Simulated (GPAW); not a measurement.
Consider IrO2 (P4_2/mnm).

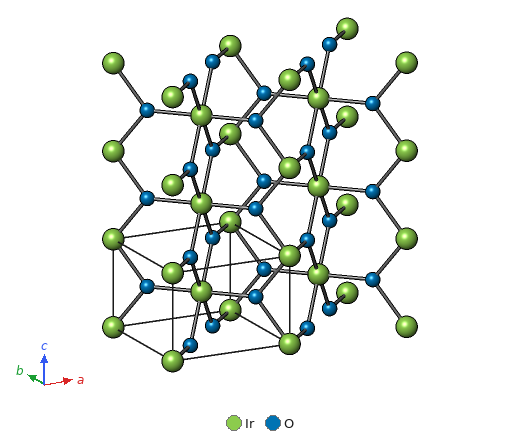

The structure (iridium green, oxygen blue). 2×1×3 cells are drawn. Some periodic images of atoms are drawn too.

```xyz
6
Lattice="4.5051 0.0000 0.0000 0.0000 4.5051 0.0000 0.0000 0.0000 3.1586" Properties=species:S:1:pos:R:3 pbc="T T T"
Ir    2.2525    2.2525    1.5793
Ir    0.0000    0.0000    0.0000
O     3.6388    0.8663    1.5793
O     3.1189    3.1189    0.0000
O     0.8663    3.6388    1.5793
O     1.3862    1.3862    0.0000
```

Absorber: atom 3, with 1 Ir at 1.96 Å and 2 Ir at 2.00 Å (distorted trigonal planar, site symmetry m2m). Method: GPAW, PBE, excited-electron core hole (neutral cell), 12-atom cell with 5.5 Å between holes, 7×7×7 k points, dipole transitions, Gaussian full width 0.9 eV up to 4 eV, rising linearly to 3.5 eV at 25 eV, without spin-orbit coupling.

What does the O K edge look like?

Main maxima up to 24 eV above the zero (height): 2.8 eV (2.84), 8.9 eV (1.83) and 12.8 eV (1.22). A K edge sees empty p states; the first features are O p mixed into the empty d states of the Ir neighbours, and the broad ones above probably into the cations' higher empty bands. The total-energy difference is 538.74 eV. One term is added: -8.91 eV, since the hole is spin-paired here and a spin-polarised one costs that much less in the free atom (computed apart). The photon energy is then 529.83 eV. The functional leaves an error of a few eV in such absolute values.

The O K spectrum (energy from the lowest empty level; intensity scaled to a mean of 1 over the first 20 eV; polarised curves are means over the symmetry-equivalent atoms):

```
E (eV)  isotropic  ε ⊥ c  ε ∥ c
  -2.0       0.00   0.00   0.00
  -0.5       0.04   0.06   0.01
   1.0       0.82   0.54   1.38
   2.5       2.62   1.86   4.14
   4.0       0.90   1.02   0.65
   5.5       0.20   0.22   0.17
   7.0       0.63   0.60   0.69
   8.5       1.73   1.52   2.15
  10.0       1.53   1.27   2.07
  11.5       1.15   1.17   1.13
  13.0       1.22   1.57   0.51
  14.5       0.86   1.10   0.39
  16.0       0.54   0.58   0.45
  17.5       0.44   0.35   0.60
  19.0       0.43   0.38   0.55
  20.5       0.58   0.65   0.42
  22.0       0.69   0.82   0.42
  23.5       0.66   0.72   0.53
  25.0       0.69   0.68   0.69
  26.5       0.73   0.70   0.78
  28.0       0.71   0.63   0.88
  29.5       0.75   0.61   1.03
  31.0       0.86   0.68   1.22
```

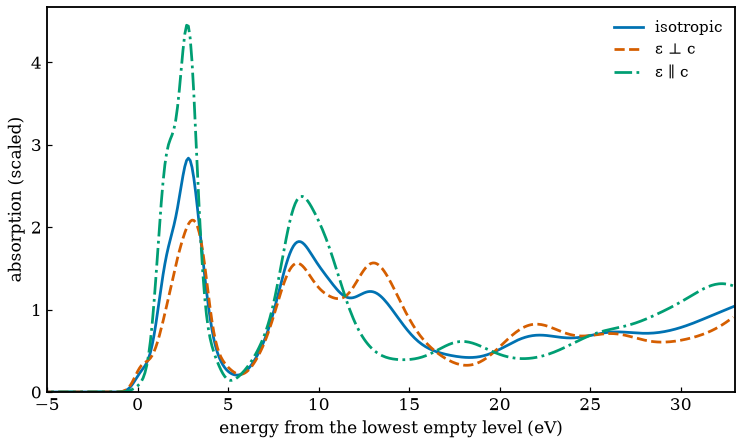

The O K edge.

The unit cell's mesh shows no gap over 0.35 eV. That is right for a metallic compound; for a small-gap or correlated insulator it would be the fault of the functional or of the assumed magnetic order, and the hole would be screened too well. The holes are only 5.5 Å apart, so the shape is probably not converged with cell size; no larger cell was run here. The structure is a published determination, not relaxed.

What the underlying runs cost (GPAW, PBE, IrO2, cutoff 500 eV), all on 4 MPI ranks of Arm Neoverse V1, shared host:

| run | atoms | k-mesh | spectrum's k-mesh | empty bands | core hole | wall time |
| --- | --- | --- | --- | --- | --- | --- |
| SCF | 6 | 6×6×8 | – | – | – | 22 s |
| core-level spectrum | 12 | 5×5×5 | 7×7×7 | 99 | XCH | 6 min |

[Banner, clock and machine lines of the logs are left out without a mark of their own.]

[Logs are printed without paths, hosts, clocks, repeated set-up lines and the standing remarks that a program may print on its own settings, such as how far it seeks lower states.]

[Hosts, paths, dates, database ids (printed as entryN), source tags and the programs' standing remarks are cut or masked in the printed files.]

[Lists of maxima count a maximum above −3 eV only where it reaches 4 % of the highest in the window and stands out from its surroundings by 2 % of it (1.5 % where it reaches 55 %); shoulders and weaker maxima are passed over, and of the rest the first, up to two pre-edge ones and the few strongest are named.]
